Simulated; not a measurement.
**Run report: Mg₁₂BCl₃O₁₂, geometry relaxation (part 1 of 3)**

The run: geometry relaxation of Mg₁₂BCl₃O₁₂ (slab, 28 atoms in the cell). Method and program: DFT PBEsol, scalar-relativistic, plane waves, PAW, PAW set soft_1, no spin polarisation.

The structure derives from an entry of the Crystallography Open Database. The input holds or restrains some coordinates. It belongs to a series of runs on one base structure; here: end point B relaxed.

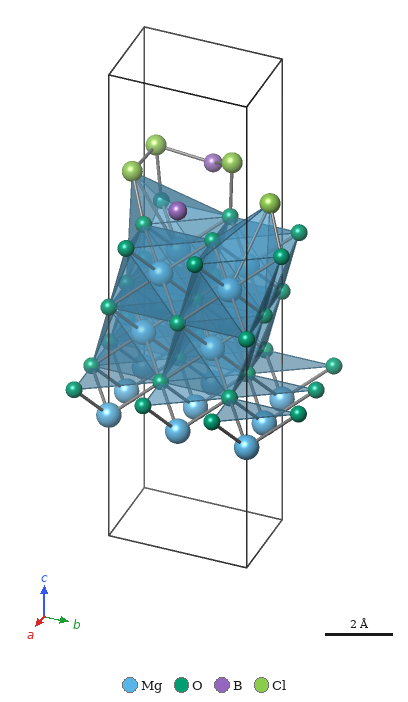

Fig. 1: The starting structure (polyhedral view of the cell of the calculation, with the vacuum cut short, seen slightly off an axis; polyhedra are completed across the faces of the cell). An atom can appear more than once, as a periodic image.

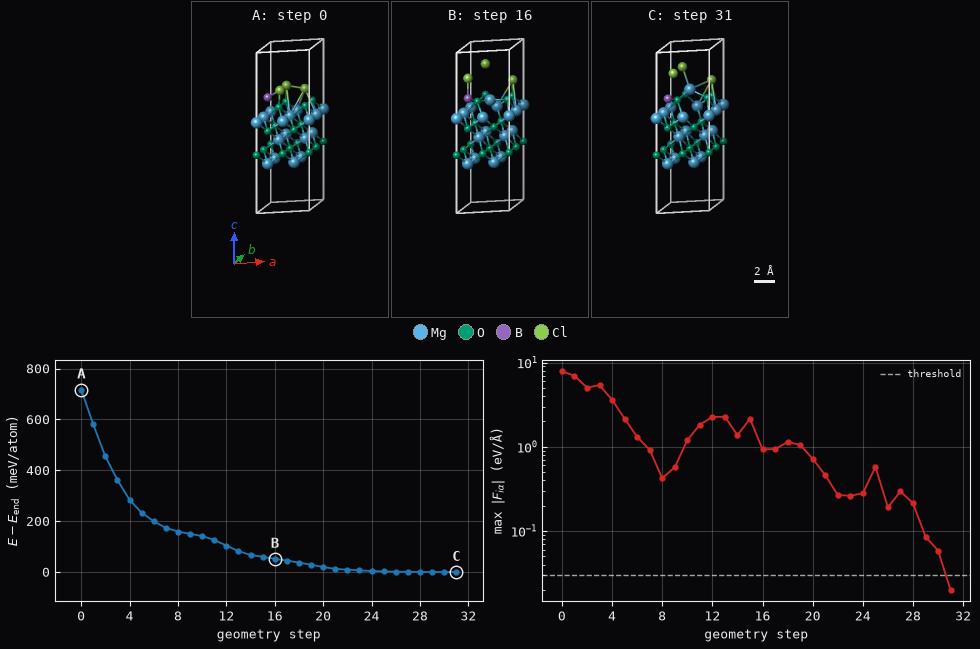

Fig. 2: Frames of the restrained relaxation (ball-and-stick view of the cell of the calculation, with the vacuum cut short (origin shifted), seen slightly off an axis) above the curves, on which the letters mark them (the first geometry is step 0 here and step 1 in the log).

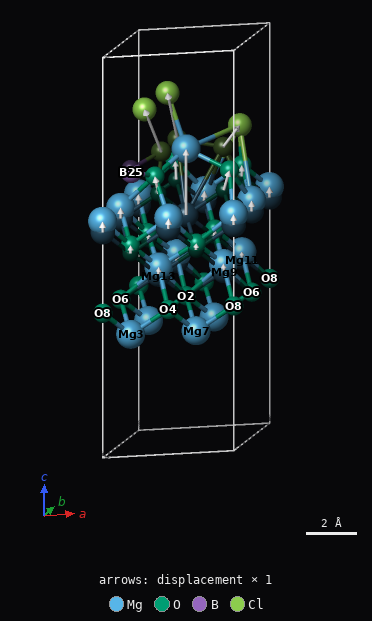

Fig. 3: Start (faint) and end (solid) with the displacements as white arrows, at true length (ball-and-stick view of the cell of the calculation, with the vacuum cut short (origin shifted), seen slightly off an axis). The largest move is that of Mg19, 2.73 Å. By element the largest moves are Mg 2.73 Å, Cl 2.56 Å, O 0.87 Å, B 0.13 Å. The cell stays as it was. Among the contacts that change: B25–Cl27 1.800 → 3.962 Å, Cl26–Cl27 1.887 → 3.981 Å, O14–Mg19 1.935 → 3.915 Å, O12–Mg19 1.934 → 3.909 Å. New near contacts form: Mg19–Cl27 (3.16 → 2.40 Å), O20–B25 (2.01 → 1.40 Å), O22–B25 (2.01 → 1.40 Å), O24–B25 (2.01 → 1.40 Å). Near contacts open: B25–Cl27 (1.80 → 3.96 Å), B25–Cl28 (1.80 → 2.69 Å), Cl26–Cl27 (1.89 → 3.98 Å), O12–Mg19 (1.93 → 3.91 Å). Among the angles that change: O22–Mg19–Cl27 28.1° → 105.4°, O24–Mg19–Cl26 95.0° → 163.4°, O20–Mg19–Cl27 70.5° → 132.0°. After 31 geometry steps the energy has fallen by 717 meV per atom. The largest force component left free by the constraints goes from 7.9 to 0.02 eV/Å. (Atoms are counted from 1 in the order of the input.)

The input and output of the run follow.

**Input**
```yaml
crystal:
  lattice:
    - [5.471592, 0.0, 0.0]
    - [2.735796, 4.738538, 0.0]
    - [0.0, 0.0, 18.58442]
  atoms:
    - { symbol: Mg, position: [0.0, 0.0, 0.05380851] }
    - { symbol: O, position: [0.33333338, 0.83333332, 0.11390638] }
    - { symbol: Mg, position: [2.0e-08, 0.49999999, 0.05380851] }
    - { symbol: O, position: [0.33333336, 0.33333333, 0.11390638] }
    - { symbol: Mg, position: [0.50000002, 0.0, 0.05380851] }
    - { symbol: O, position: [0.8333334, 0.83333332, 0.11390638] }
    - { symbol: Mg, position: [0.50000004, 0.49999999, 0.05380851] }
    - { symbol: O, position: [0.83333339, 0.33333333, 0.11390638] }
    - { symbol: Mg, position: [0.66666672, 0.66666665, 0.17400426] }
    - { symbol: O, position: [1.00000007, 0.49999999, 0.23410213] }
    - { symbol: Mg, position: [0.66666671, 0.16666666, 0.17400426] }
    - { symbol: O, position: [1.00000008, 0.99999998, 0.23410213] }
    - { symbol: Mg, position: [0.1666667, 0.66666665, 0.17400426] }
    - { symbol: O, position: [0.50000004, 0.49999999, 0.23410213] }
    - { symbol: Mg, position: [0.16666668, 0.16666666, 0.17400426] }
    - { symbol: O, position: [0.50000002, 0.0, 0.23410213] }
    - { symbol: Mg, position: [0.33333336, 0.33333333, 0.2942] }
    - { symbol: O, position: [0.66666671, 0.16666666, 0.35429787] }
    - { symbol: Mg, position: [0.33333338, 0.83333332, 0.2942] }
    - { symbol: O, position: [0.66666672, 0.66666665, 0.35429787] }
    - { symbol: Mg, position: [0.83333339, 0.33333333, 0.2942] }
    - { symbol: O, position: [0.16666668, 0.16666666, 0.35429787] }
    - { symbol: Mg, position: [0.8333334, 0.83333332, 0.2942] }
    - { symbol: O, position: [0.1666667, 0.66666665, 0.35429787] }
    - { symbol: B, position: [2.0e-08, 0.49999999, 0.42155851] }
    - { symbol: Cl, position: [-0.44444443, 1.05555553, 0.42801554] }
    - { symbol: Cl, position: [0.18434995, 0.13280723, 0.44636424] }
    - { symbol: Cl, position: [0.18285095, 0.68434186, 0.44636424] }
basis:
  ecutwfc: 420.0
kpoints:
  mp_grid: { grid: [2, 2, 1] }
hamiltonian:
  xc: pbesol
  pseudopotentials: { kind: paw, paw: { folder: soft_1 } }
scf:
  occupations: { method: gaussian, width: 0.05 }
  lower_state_search: "off"
relax:
  f_tol: 0.03
  max_steps: 60
  adjacent_minimum: "off"
  constraints: [{ sites: [0, 1, 2, 3, 4, 5, 6, 7] }]
```

Launched with:
```bash
dft run input.yaml --threads 2 --pin off --max-ram 5120MiB --backend cpu --events-out ev --progress --plain --runs-dir out
```

**Output**
```
Warning: [file] the record states the generating functional pbe (its physics header spells it `PBE`), which answers neither for hamiltonian.xc's functional nor for the pbesol family's — results may be inconsistent (PPs are generated against a specific XC)
Warning: [file] the record states the generating functional pbe (its physics header spells it `PBE`), which answers neither for hamiltonian.xc's functional nor for the pbesol family's — results may be inconsistent (PPs are generated against a specific XC)
Warning: [file] the record states the generating functional pbe (its physics header spells it `PBE`), which answers neither for hamiltonian.xc's functional nor for the pbesol family's — results may be inconsistent (PPs are generated against a specific XC)
Warning: [file] the record states the generating functional pbe (its physics header spells it `PBE`), which answers neither for hamiltonian.xc's functional nor for the pbesol family's — results may be inconsistent (PPs are generated against a specific XC)
Engine: dft, aarch64-unknown-linux-gnu
Pseudopotentials: kind: paw
Pseudopotential: Mg, paw, valence charge 10, recommended cutoff 420 eV (normal), [file]
Pseudopotential: O, paw, valence charge 6, recommended cutoff 420 eV (normal), [file]
Pseudopotential: B, paw, valence charge 3, recommended cutoff 420 eV (normal), [file]
Pseudopotential: Cl, paw, valence charge 7, recommended cutoff 420 eV (normal), [file]
Functional definition: PBEsol
  exchange = pbesol_x
  correlation = pbesol_c
Crystal: 28 atoms, lattice volume = 481.845 Å³
Basis set: ecut = 420 eV, 9393 PW (Γ), exchange–correlation on 80×80×250 points (8 copies of the dense FFT grid, shifted against one another)
Bands: 136, of which v1, the nominal top of the filled ones, is band 108 counted from 1 (107 counted from 0)
Symmetry: 1 space group operations
Space group: P1 (ITA 1), of the structure as read, at distance tolerance 7.8e-5 Å
k-points: 4
Non-local potential: Mg, projectors of the file, l = 0: 3, l = 1: 2, l = 2: 1
Non-local potential: O, projectors of the file, l = 0: 2, l = 1: 2, l = 2: 1
Non-local potential: B, projectors of the file, l = 0: 2, l = 1: 2, l = 2: 1
Non-local potential: Cl, projectors of the file, l = 0: 2, l = 1: 2, l = 2: 1
PAW form: soft (Blöchl's): semilocal exchange-correlation on the pseudo side does not see the compensation charge
PAW frozen core: Mg, regenerated for the run's functional, and the local potential with it (the file was generated under x = pbe(κ = 0.804, μ = 0.2195149727645171), c = pbe(β = 0.06672455060314922))
PAW frozen core: O, regenerated for the run's functional, and the local potential with it (the file was generated under x = pbe(κ = 0.804, μ = 0.2195149727645171), c = pbe(β = 0.06672455060314922))
PAW frozen core: B, regenerated for the run's functional, and the local potential with it (the file was generated under x = pbe(κ = 0.804, μ = 0.2195149727645171), c = pbe(β = 0.06672455060314922))
PAW frozen core: Cl, regenerated for the run's functional, and the local potential with it (the file was generated under x = pbe(κ = 0.804, μ = 0.2195149727645171), c = pbe(β = 0.06672455060314922))
PAW one-centre angular grid: Mg, 110 points (default); XC on 64 Gauss nodes
PAW one-centre angular grid: O, 110 points (default); XC on 64 Gauss nodes
PAW one-centre angular grid: B, 110 points (default); XC on 64 Gauss nodes
PAW one-centre angular grid: Cl, 110 points (default); XC on 64 Gauss nodes
Initial density: superposition of atomic densities (neutral atoms: chi_scale 0, normalization atom)
Initial wavefunctions: pseudopotential atomic-orbital guess
Functional: x = pbesol(κ = 0.804, μ = 0.12345679012345678), c = pbesol(β = 0.046)
SCF iter   1: F=—  HF=-33035.611840 eV  |F-HF|=—  |Δ(HF+E_count)|=         —  Δρ=1.23e-1  dr2=8.54e1  ethr=3.10e-3  ⟨swp⟩=10.2  Hψ=3106  notcnv=0  defer=47
preconditioner: auto → LDOS  [insulator: Δε(μ)=0.081 eV  Ē_g=13.957 eV  σ=0.050 eV  W_gap=0.75  n_scr=98 (ndim 8)  ℏωp=16.6 eV  f_vac=0.443  D(μ)=5.88/eV (n_scr^D=26)  ε∞_Penn≈2.4  β→1.0]
SCF iter   2: F=—  HF=-33087.213579 eV  |F-HF|=—  |Δ(HF+E_count)|=    5.16e1  Δρ=2.10e-1  dr2=1.21e3  ethr=3.10e-3  ⟨swp⟩=7.8  Hψ=1619  notcnv=0  defer=93  recentre
SCF iter   3: F=—  HF=-33016.372098 eV  |F-HF|=—  |Δ(HF+E_count)|=    7.08e1  Δρ=4.94e-2  dr2=1.68e1  ethr=3.10e-3  ⟨swp⟩=4.5  Hψ=1583  notcnv=0  defer=87
SCF iter   4: F=—  HF=-33015.004257 eV  |F-HF|=—  |Δ(HF+E_count)|=    1.37e0  Δρ=4.25e-2  dr2=1.49e2  ethr=3.10e-3  ⟨swp⟩=3.8  Hψ=918  notcnv=0  defer=84  recentre
SCF iter   5: F=—  HF=-33012.494442 eV  |F-HF|=—  |Δ(HF+E_count)|=    2.51e0  Δρ=1.42e-2  dr2=2.79e0  ethr=3.10e-3  ⟨swp⟩=2.0  Hψ=648  notcnv=0  defer=87
SCF iter   6: F=—  HF=-33012.074260 eV  |F-HF|=—  |Δ(HF+E_count)|=   4.20e-1  Δρ=6.32e-3  dr2=1.07e0  ethr=1.29e-3  ⟨swp⟩=2.0  Hψ=722  notcnv=0  defer=91
SCF iter   7: F=—  HF=-33012.068606 eV  |F-HF|=—  |Δ(HF+E_count)|=   5.65e-3  Δρ=4.73e-3  dr2=9.21e-1  ethr=4.95e-4  ⟨swp⟩=5.2  Hψ=855  notcnv=0  defer=74
SCF iter   8: F=—  HF=-33012.091276 eV  |F-HF|=—  |Δ(HF+E_count)|=   2.27e-2  Δρ=1.04e-2  dr2=1.41e0  ethr=4.26e-4  ⟨swp⟩=3.2  Hψ=683  notcnv=0  defer=74
SCF iter   9: F=—  HF=-33012.015265 eV  |F-HF|=—  |Δ(HF+E_count)|=   7.60e-2  Δρ=3.60e-3  dr2=7.01e-1  ethr=4.26e-4  ⟨swp⟩=2.8  Hψ=587  notcnv=0  defer=74
SCF iter  10: F=—  HF=-33012.004520 eV  |F-HF|=—  |Δ(HF+E_count)|=   1.07e-2  Δρ=1.72e-3  dr2=1.18e-1  ethr=3.25e-4  ⟨swp⟩=1.5  Hψ=568  notcnv=0  defer=74
SCF iter  11: F=—  HF=-33012.001878 eV  |F-HF|=—  |Δ(HF+E_count)|=   2.64e-3  Δρ=1.02e-3  dr2=4.35e-2  ethr=5.45e-5  ⟨swp⟩=2.2  Hψ=706  notcnv=0  defer=74
SCF iter  12: F=—  HF=-33012.001268 eV  |F-HF|=—  |Δ(HF+E_count)|=   6.10e-4  Δρ=5.21e-4  dr2=2.39e-3  ethr=2.01e-5  ⟨swp⟩=1.5  Hψ=474  notcnv=0  defer=74
SCF iter  13: F=—  HF=-33012.001638 eV  |F-HF|=—  |Δ(HF+E_count)|=   3.70e-4  Δρ=7.98e-4  dr2=4.14e-2  ethr=1.11e-6  ⟨swp⟩=2.0  Hψ=800  notcnv=0  defer=74
SCF iter  14: F=—  HF=-33012.001261 eV  |F-HF|=—  |Δ(HF+E_count)|=   3.78e-4  Δρ=2.18e-4  dr2=6.04e-4  ethr=1.11e-6  ⟨swp⟩=1.2  Hψ=488  notcnv=0  defer=74
SCF iter  15: F=—  HF=-33012.001250 eV  |F-HF|=—  |Δ(HF+E_count)|=   1.10e-5  Δρ=9.71e-5  dr2=2.26e-4  ethr=2.79e-7  ⟨swp⟩=2.0  Hψ=540  notcnv=0  defer=74
SCF iter  16: F=—  HF=-33012.001251 eV  |F-HF|=—  |Δ(HF+E_count)|=   7.17e-7  Δρ=4.74e-5  dr2=1.09e-4  ethr=1.05e-7  ⟨swp⟩=1.8  Hψ=521  notcnv=0  defer=74
SCF iter  17: F=—  HF=-33012.001251 eV  |F-HF|=—  |Δ(HF+E_count)|=   6.74e-7  Δρ=2.92e-5  dr2=3.35e-5  ethr=5.04e-8  ⟨swp⟩=1.2  Hψ=473  notcnv=0  defer=74
SCF iter  18: F=-33012.001244 eV  HF=-33012.001251 eV  |F-HF|=6.90e-6  |Δ(HF+E_count)|=   6.49e-8  Δρ=1.67e-5  dr2=7.76e-6  ethr=1.04e-8  ⟨swp⟩=4.8  Hψ=1504  notcnv=0
SCF 1 converged in 18 iterations: F = -33012.001244 eV  dr2 = 7.76e-6
  greatest PAW one-centre occupation: 1.000 electrons in one spin orbital (limit 2), on the Mg atom at site 22 (counted from 0), in its partial waves of l = 1
relax step   1: F+E_penalty+E_count = -33012.00124422 eV  Δ(F+E_penalty+E_count) = +0.000e0 eV  max|allowed force component| = 7.888e0 eV/Å  Δτ_max = 0.0000 Å  (18 SCF iters, dr2 threshold 2.25e-5 eV, accepted)
Initial density: handed on by an earlier stage of this run
Initial wavefunctions: those handed on with the density
[...]
preconditioner: auto → LDOS  [metal: Δε(μ)=0.000 eV  Ē_g=14.720 eV  σ=0.050 eV  W_gap=0.00  n_scr=98 (ndim 8)  ℏωp=18.5 eV  f_vac=0.439  D(μ)=11.28/eV (n_scr^D=66)  β→1.0]
relax step   2: F+E_penalty+E_count = -33015.85098503 eV  Δ(F+E_penalty+E_count) = -3.850e0 eV  max|allowed force component| = 6.986e0 eV/Å  Δτ_max = 0.1944 Å  (15 SCF iters, dr2 threshold 1.00e-4 eV, accepted)
preconditioner: auto → LDOS  [metal: Δε(μ)=0.009 eV  Ē_g=14.621 eV  σ=0.050 eV  W_gap=0.10  n_scr=98 (ndim 8)  ℏωp=18.5 eV  f_vac=0.435  D(μ)=11.19/eV (n_scr^D=66)  β→1.0]
  greatest PAW one-centre occupation: 1.000 electrons in one spin orbital (limit 2), on the Mg atom at site 20 (counted from 0), in its partial waves of l = 1
relax step   3: F+E_penalty+E_count = -33019.36907318 eV  Δ(F+E_penalty+E_count) = -3.518e0 eV  max|allowed force component| = 5.051e0 eV/Å  Δτ_max = 0.1947 Å  (23 SCF iters, dr2 threshold 1.00e-4 eV, accepted)
preconditioner: auto → LDOS  [insulator: Δε(μ)=0.152 eV  Ē_g=14.499 eV  σ=0.050 eV  W_gap=0.97  n_scr=98 (ndim 8)  ℏωp=18.5 eV  f_vac=0.431  D(μ)=1.13/eV (n_scr^D=2)  ε∞_Penn≈2.6  β→1.0]
relax step   4: F+E_penalty+E_count = -33021.97355943 eV  Δ(F+E_penalty+E_count) = -2.604e0 eV  max|allowed force component| = 5.394e0 eV/Å  Δτ_max = 0.2000 Å  (12 SCF iters, dr2 threshold 1.00e-4 eV, accepted)
preconditioner: auto → LDOS  [insulator: Δε(μ)=0.164 eV  Ē_g=14.513 eV  σ=0.050 eV  W_gap=0.98  n_scr=98 (ndim 8)  ℏωp=18.5 eV  f_vac=0.427  D(μ)=0.93/eV (n_scr^D=2)  ε∞_Penn≈2.6  β→1.0]
relax step   5: F+E_penalty+E_count = -33024.14022214 eV  Δ(F+E_penalty+E_count) = -2.167e0 eV  max|allowed force component| = 3.614e0 eV/Å  Δτ_max = 0.1947 Å  (9 SCF iters, dr2 threshold 1.00e-4 eV, accepted)
preconditioner: auto → LDOS  [insulator: Δε(μ)=0.164 eV  Ē_g=14.619 eV  σ=0.050 eV  W_gap=0.98  n_scr=98 (ndim 8)  ℏωp=18.5 eV  f_vac=0.423  D(μ)=0.84/eV (n_scr^D=2)  ε∞_Penn≈2.6  β→1.0]
  greatest PAW one-centre occupation: 1.000 electrons in one spin orbital (limit 2), on the Mg atom at site 16 (counted from 0), in its partial waves of l = 1
relax step   6: F+E_penalty+E_count = -33025.56458108 eV  Δ(F+E_penalty+E_count) = -1.424e0 eV  max|allowed force component| = 2.161e0 eV/Å  Δτ_max = 0.1947 Å  (9 SCF iters, dr2 threshold 1.00e-4 eV, accepted)
preconditioner: auto → LDOS  [insulator: Δε(μ)=0.098 eV  Ē_g=14.569 eV  σ=0.050 eV  W_gap=0.83  n_scr=98 (ndim 8)  ℏωp=18.5 eV  f_vac=0.416  D(μ)=4.31/eV (n_scr^D=6)  ε∞_Penn≈2.6  β→1.0]
relax step   7: F+E_penalty+E_count = -33026.51509432 eV  Δ(F+E_penalty+E_count) = -9.505e-1 eV  max|allowed force component| = 1.311e0 eV/Å  Δτ_max = 0.2000 Å  (10 SCF iters, dr2 threshold 1.00e-4 eV, accepted)
preconditioner: auto → LDOS  [insulator: Δε(μ)=0.139 eV  Ē_g=14.546 eV  σ=0.050 eV  W_gap=0.95  n_scr=98 (ndim 8)  ℏωp=18.5 eV  f_vac=0.410  D(μ)=1.64/eV (n_scr^D=4)  ε∞_Penn≈2.6  β→1.0]
```

Time and hardware: a run of the PBEsol relaxation behind this (28 atoms in its input) took 5.1 min (wall time) on 2 threads of Arm Neoverse V1, with a peak memory of 1 GiB. The host was shared, so the time is rough. The program was a development build.
